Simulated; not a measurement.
# Single-point calculation, with input and output: NiPt (part 1 of 2)

NiPt (4 atoms in the cell), computed with DFT, LDA, PAW with the program's default frozen-core files, scalar-relativistic, spin-polarised.

The structure derives from a Materials Project entry. It belongs to a series of runs on one base structure; here: moments start +-+-, PAW files. Figures and captions count atoms from 1; the log counts them from 0 in places.

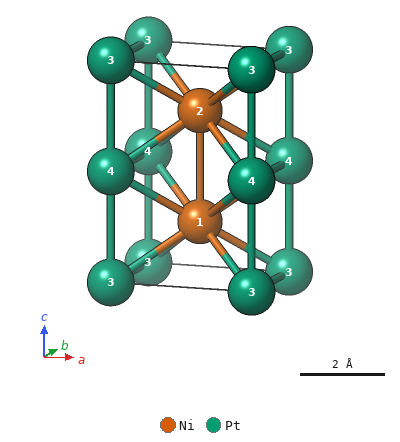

Fig. 1: The structure (ball-and-stick view of the cell of the calculation, seen slightly off an axis; atoms are numbered from 1 in the order of the input).

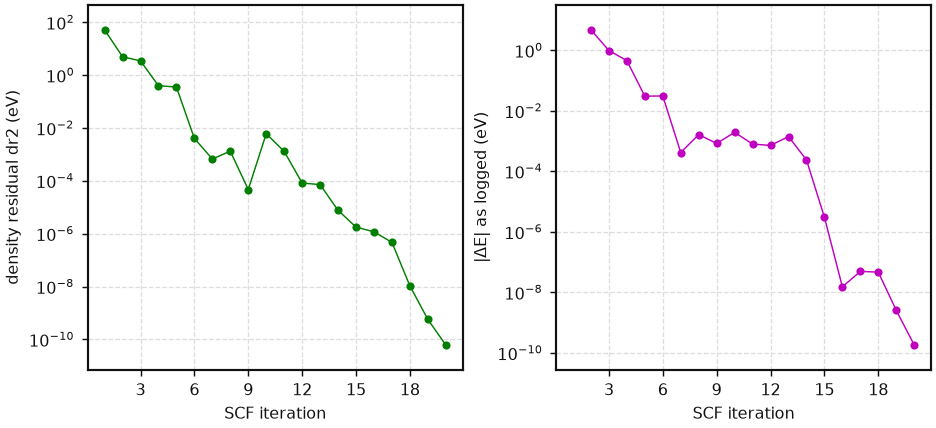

Fig. 2: Convergence of the self-consistent field: density residual dr2 and size of the energy change against the SCF iteration. The residual comes down, with one marked jump up, by a factor of about 150, at step 10.

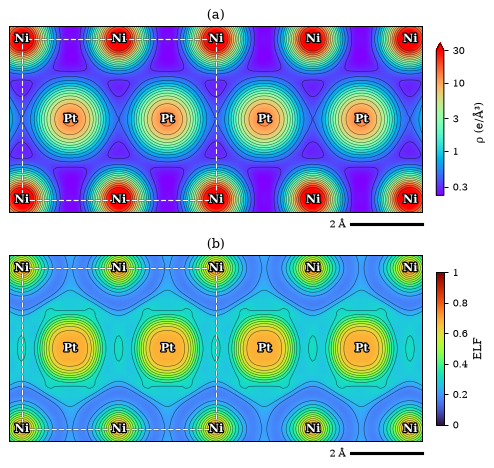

Fig. 3: (a) valence pseudo-density; (b) ELF on the (11̄0) plane of the calculation cell. The section cuts through Ni and Pt sites. Ni–Pt (2.62 Å): ρ is about 0.37 e/Å³ halfway; the ELF is about 0.30 at the midpoint (no localised pair between them). Ni–Ni (2.71 Å): the density is about 0.24 e/Å³ at the midpoint; the ELF is about 0.20 at the midpoint; no localised pair between them. Pt–Pt (2.71 Å): ρ is about 0.43 e/Å³ halfway; the ELF is about 0.30 at the midpoint (no localised pair between them). Away from the nuclei the density in this plane falls to 0.22 e/Å³ at its lowest. The strong features right at Ni and Pt lie inside the PAW spheres (semicore, d or f shells) and say nothing about bonding. The fields are those of the smooth PAW valence density.

The input and output of the run follow.

Input
```yaml
crystal:
  lattice:
    - [0.0, 0.0, 3.57832]
    - [2.7099397941, 0.0, 0.0]
    - [0.0, 5.4198795882, 0.0]
  atoms:
    - { symbol: Ni, position: [0.5, 0.5, 0.25], spin: 0.6 }
    - { symbol: Ni, position: [0.5, 0.5, 0.75], spin: -0.6 }
    - { symbol: Pt, position: [0.0, 0.0, 0.0], spin: 0.2 }
    - { symbol: Pt, position: [0.0, 0.0, 0.5], spin: -0.2 }
magnetization:
  spin_polarized: true
kpoints:
  mp_grid: { grid: [7, 10, 5] }
scf:
  occupations: { method: fermi_dirac, width: 0.1 }
  lower_state_search: "off"
hamiltonian:
  xc: lda
  pseudopotentials: { kind: paw }
output:
  forces: true
  stress: true
  eigenvalues: true
  populations: true
  write_density: true
  write_potential: true
  elf: true
  volumetric_format: npy
```

Run as:
```bash
dft run input.yaml --threads 2 --pin off --max-ram 6144MiB --backend cpu --events-out ev --progress --plain --runs-dir out
```

The program's output
```
Engine: dft, x86_64-unknown-linux-gnu
Pseudopotentials: kind: paw
Pseudopotential: Ni, paw, valence charge 18, recommended cutoff 420 eV (normal), Ni.paw
Pseudopotential: Pt, paw, valence charge 18, recommended cutoff 420 eV (normal), Pt.paw
Functional definition: SPW92
  exchange = slater_x
  correlation = pw_c
Crystal: 4 atoms, lattice volume = 52.557 Å³
Basis set: ecut = 420 eV, 1017 PW (Γ)
Bands: 45, of which v1, the nominal top of the filled ones, is band 36 counted from 1 (35 counted from 0)
Symmetry: 4 space group operations
Space group: Pmm2 (ITA 25), of the structure as read, at distance tolerance 3.7e-5 Å
Magnetic group: BNS 25.61 (UNI 159), of the structure as read, at distance tolerance 3.7e-5 Å
k-points: 72 of 350 (time reversal used)
Non-local potential: Ni, projectors of the file, l = 0: 3, l = 1: 2, l = 2: 3, l = 3: 1
Non-local potential: Pt, projectors of the file, l = 0: 3, l = 1: 2, l = 2: 2, l = 3: 1
PAW form: soft (Blöchl's): semilocal exchange-correlation on the pseudo side does not see the compensation charge
PAW frozen core: Ni, regenerated for the run's functional, and the local potential with it (the file was generated under x = pbe(κ = 0.804, μ = 0.2195149727645171), c = pbe(β = 0.06672455060314922))
PAW frozen core: Pt, regenerated for the run's functional, and the local potential with it (the file was generated under x = pbe(κ = 0.804, μ = 0.2195149727645171), c = pbe(β = 0.06672455060314922))
PAW one-centre angular grid: Ni, 590 points (default); XC on 64 Gauss nodes
PAW one-centre angular grid: Pt, 590 points (default); XC on 64 Gauss nodes
Initial density: superposition of atomic densities (chi_scale 0.1, normalization cell)
Starting moments: Σ|m| = 1.6 μB on 4 of 4 sites
Starting magnetic order: antiferromagnet; a translation exchanges its spin sublattices: spin-degenerate at every k-point
Initial wavefunctions: pseudopotential atomic-orbital guess
Functional: x = slater, c = lda
```

The run behind this (4 atoms in its input) took 15 s on 2 threads of Intel Xeon Platinum 8488C (Sapphire Rapids), with a peak memory of 0.52 GiB. The host was shared with other jobs. The program was a development build.
